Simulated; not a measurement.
# The series with 17 electrons, Cl to Ts¹⁰⁰⁺

What does a rising nuclear charge do to the levels of a fixed set of electrons? The series is run ion by ion, all in [Ne] 3s2 3p5.

Method: Dirac Kohn-Sham, PBEsol, spin-unpolarised, spherical densities, finite nucleus; open shells fill j = l - 1/2 first. Code: a radial shooting solver on a logarithmic mesh, Libxc functionals.

## 1. The system

```
electrons     : 17
ions          : Cl, Ti⁵⁺, Co¹⁰⁺, Ge¹⁵⁺, Rb²⁰⁺, Mo²⁵⁺, Ag³⁰⁺, Te³⁵⁺, La⁴⁰⁺, Sm⁴⁵⁺, Ho⁵⁰⁺, Hf⁵⁵⁺, Ir⁶⁰⁺, Pb⁶⁵⁺, Fr⁷⁰⁺, U⁷⁵⁺, Bk⁸⁰⁺, No⁸⁵⁺, Bh⁹⁰⁺, Cn⁹⁵⁺, Ts¹⁰⁰⁺
configuration : [Ne] 3s2 3p5
```

## 2. Cl

The run's settings:

```text
Z 17
configuration [Ne] 3s2 3p5
relativity Dirac
functional pbe_sol,pbe_sol
spin unpolarised
j_filling energy
nucleus finite rms 3.3654 fm
c 137.035999084
```

## 3. Ti⁵⁺

The run's settings:

```text
Z 22
configuration [Ne] 3s2 3p5 4s0 3d0
relativity Dirac
functional pbe_sol,pbe_sol
spin unpolarised
j_filling energy
nucleus finite rms 3.5921 fm
c 137.035999084
```

## 4. Co¹⁰⁺

The run's settings:

```text
Z 27
configuration [Ne] 3s2 3p5 4s0 3d0
relativity Dirac
functional pbe_sol,pbe_sol
spin unpolarised
j_filling energy
nucleus finite rms 3.7875 fm
c 137.035999084
```

## 5. Ge¹⁵⁺

The run's settings:

```text
Z 32
configuration [Ne] 3s2 3p5 4s0 3d0
relativity Dirac
functional pbe_sol,pbe_sol
spin unpolarised
j_filling energy
nucleus finite rms 4.0742 fm
c 137.035999084
```

## 6. Rb²⁰⁺

The run's settings:

```text
Z 37
configuration [Ne] 3s2 3p5 4s0 3d0
relativity Dirac
functional pbe_sol,pbe_sol
spin unpolarised
j_filling energy
nucleus finite rms 4.2036 fm
c 137.035999084
```

## 7. Mo²⁵⁺

The run's settings:

```text
Z 42
configuration [Ne] 3s2 3p5 4s0 3d0
relativity Dirac
functional pbe_sol,pbe_sol
spin unpolarised
j_filling energy
nucleus finite rms 4.4091 fm
c 137.035999084
```

## 8. Ag³⁰⁺

The run's settings:

```text
Z 47
configuration [Ne] 3s2 3p5 4s0 3d0
relativity Dirac
functional pbe_sol,pbe_sol
spin unpolarised
j_filling energy
nucleus finite rms 4.5454 fm
c 137.035999084
```

## 9. Te³⁵⁺

The run's settings:

```text
Z 52
configuration [Ne] 3s2 3p5 4s0 3d0
relativity Dirac
functional pbe_sol,pbe_sol
spin unpolarised
j_filling energy
nucleus finite rms 4.7423 fm
c 137.035999084
```

## 10. La⁴⁰⁺

The run's settings:

```text
Z 57
configuration [Ne] 3s2 3p5 4s0 3d0
relativity Dirac
functional pbe_sol,pbe_sol
spin unpolarised
j_filling energy
nucleus finite rms 4.855 fm
c 137.035999084
```

## 11. Sm⁴⁵⁺

The run's settings:

```text
Z 62
configuration [Ne] 3s2 3p5 4s0 3d0
relativity Dirac
functional pbe_sol,pbe_sol
spin unpolarised
j_filling energy
nucleus finite rms 5.0819 fm
c 137.035999084
```

## 12. Ho⁵⁰⁺

The run's settings:

```text
Z 67
configuration [Ne] 3s2 3p5 4s0 3d0
relativity Dirac
functional pbe_sol,pbe_sol
spin unpolarised
j_filling energy
nucleus finite rms 5.2022 fm
c 137.035999084
```

## 13. Hf⁵⁵⁺

The run's settings:

```text
Z 72
configuration [Ne] 3s2 3p5 4s0 3d0
relativity Dirac
functional pbe_sol,pbe_sol
spin unpolarised
j_filling energy
nucleus finite rms 5.347 fm
c 137.035999084
```

## 14. Ir⁶⁰⁺

The run's settings:

```text
Z 77
configuration [Ne] 3s2 3p5 4s0 3d0
relativity Dirac
functional pbe_sol,pbe_sol
spin unpolarised
j_filling energy
nucleus finite rms 5.4032 fm
c 137.035999084
```

## 15. Pb⁶⁵⁺

The run's settings:

```text
Z 82
configuration [Ne] 3s2 3p5 4s0 3d0
relativity Dirac
functional pbe_sol,pbe_sol
spin unpolarised
j_filling energy
nucleus finite rms 5.5012 fm
c 137.035999084
```

## 16. Fr⁷⁰⁺

The run's settings:

```text
Z 87
configuration [Ne] 3s2 3p5 4s0 3d0
relativity Dirac
functional pbe_sol,pbe_sol
spin unpolarised
j_filling energy
nucleus finite rms 5.6951 fm
c 137.035999084
```

## 17. U⁷⁵⁺

The run's settings:

```text
Z 92
configuration [Ne] 3s2 3p5 4s0 3d0
relativity Dirac
functional pbe_sol,pbe_sol
spin unpolarised
j_filling energy
nucleus finite rms 5.8571 fm
c 137.035999084
```

## 18. Bk⁸⁰⁺

The run's settings:

```text
Z 97
configuration [Ne] 3s2 3p5 4s0 3d0
relativity Dirac
functional pbe_sol,pbe_sol
spin unpolarised
j_filling energy
nucleus finite rms 5.8153 fm
c 137.035999084
```

## 19. No⁸⁵⁺

The run's settings:

```text
Z 102
configuration [Ne] 3s2 3p5 4s0 3d0
relativity Dirac
functional pbe_sol,pbe_sol
spin unpolarised
j_filling energy
nucleus finite rms 5.8989 fm
c 137.035999084
```

## 20. Bh⁹⁰⁺

The run's settings:

```text
Z 107
configuration [Ne] 3s2 3p5 4s0 3d0
relativity Dirac
functional pbe_sol,pbe_sol
spin unpolarised
j_filling energy
nucleus finite rms 5.9733 fm
c 137.035999084
```

## 21. Cn⁹⁵⁺

The run's settings:

```text
Z 112
configuration [Ne] 3s2 3p5 4s0 3d0
relativity Dirac
functional pbe_sol,pbe_sol
spin unpolarised
j_filling energy
nucleus finite rms 6.0716 fm
c 137.035999084
```

## 22. Ts¹⁰⁰⁺

The run's settings:

```text
Z 117
configuration [Ne] 3s2 3p5 4s0 3d0
relativity Dirac
functional pbe_sol,pbe_sol
spin unpolarised
j_filling energy
nucleus finite rms 6.1289 fm
c 137.035999084
```

**Question.** What will these runs give? Wanted: for each run, ion; E; ε(2p1/2); ε(2p3/2); ε(3s1/2); ε(3p1/2); ε(3p3/2); <r>(3p3/2).

The runs gave:

```
   ion  E (hartree)  ε(2p1/2) (eV)  ε(2p3/2) (eV)  ε(3s1/2) (eV)  ε(3p1/2) (eV)  ε(3p3/2) (eV)  <r>(3p3/2) (bohr)
    Cl   -460.74331        -192.50        -190.81        -20.610         -8.638         -8.514              1.847
  Ti⁵⁺   -845.61039        -529.19        -523.41        -134.98        -110.69        -109.90             0.9969
 Co¹⁰⁺  -1353.70753        -1046.1        -1031.2        -330.36        -293.49        -290.92             0.7016
 Ge¹⁵⁺  -1986.69792        -1742.9        -1710.9        -605.05        -555.34        -549.04             0.5438
 Rb²⁰⁺  -2746.96271        -2623.5        -2562.0        -959.90        -897.02        -883.96             0.4444
 Mo²⁵⁺  -3637.49963        -3693.1        -3585.0        -1396.6        -1320.1        -1295.9             0.3758
 Ag³⁰⁺  -4661.97099        -4958.7        -4780.4        -1917.3        -1826.8        -1785.2             0.3254
 Te³⁵⁺  -5824.77307        -6428.8        -6149.2        -2524.9        -2419.8        -2352.6             0.2868
 La⁴⁰⁺   -7131.1731        -8113.7        -7692.4        -3222.8        -3102.3        -2998.8             0.2562
 Sm⁴⁵⁺   -8587.4039       -10025.9        -9411.4        -4015.0        -3878.4        -3724.6             0.2313
 Ho⁵⁰⁺  -10200.9629       -12180.5       -11307.5        -4906.6        -4752.9        -4530.9             0.2107
 Hf⁵⁵⁺  -11980.7321       -14595.9       -13382.4        -5903.3        -5731.6        -5418.8             0.1933
 Ir⁶⁰⁺  -13937.5017       -17294.3       -15637.7        -7012.4        -6821.5        -6389.6             0.1784
 Pb⁶⁵⁺  -16084.1358         -20303       -18075.5        -8242.5        -8031.0        -7444.5             0.1655
 Fr⁷⁰⁺  -18436.1900         -23657         -20698        -9603.8        -9370.6        -8585.1             0.1542
  U⁷⁵⁺  -21013.2111         -27398         -23506       -11109.4       -10853.4        -9812.8             0.1442
 Bk⁸⁰⁺  -23840.6784         -31582         -26504       -12775.8       -12495.9       -11129.3             0.1354
 No⁸⁵⁺  -26947.8089         -36281         -29693       -14622.4       -14319.2       -12536.4             0.1274
 Bh⁹⁰⁺  -30374.8724         -41592         -33075       -16675.0       -16351.5       -14036.1             0.1202
 Cn⁹⁵⁺  -34172.8705         -47651         -36653       -18965.9       -18630.4       -15630.2             0.1137
Ts¹⁰⁰⁺  -38412.6331         -54651         -40428         -21538         -21209       -17320.8             0.1077
```

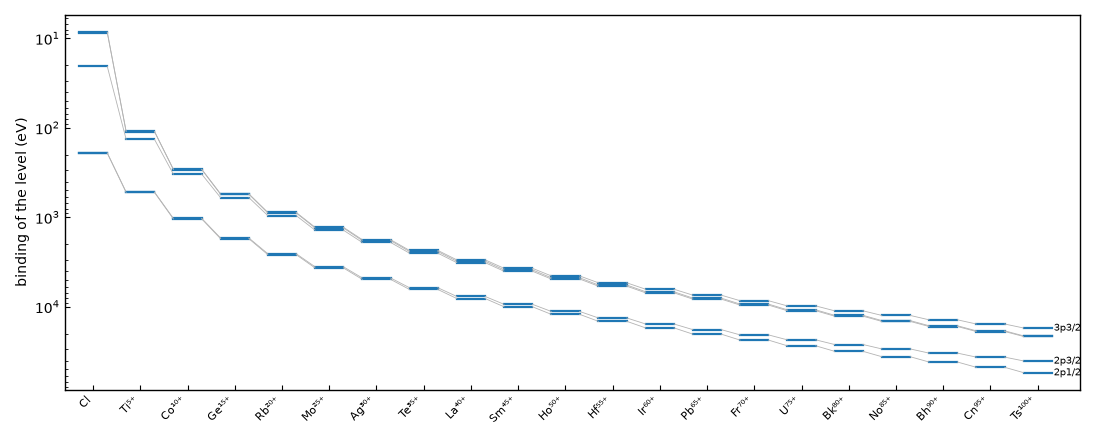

The outer levels along the series, on a logarithmic scale; empty levels red.

What this shows: From Cl to Ts¹⁰⁰⁺ the 3p3/2 level deepens by a factor 2034 and shrinks by a factor 17.1. The order of these tabulated levels, which need not hold every outer shell, does not change along the series. The configuration is held, so it need not be the ground state of every ion.

Run times: 21 timed runs behind this took 0.05 to 0.06 s of wall time each (median 0.05 s), on one thread (processor not recorded).
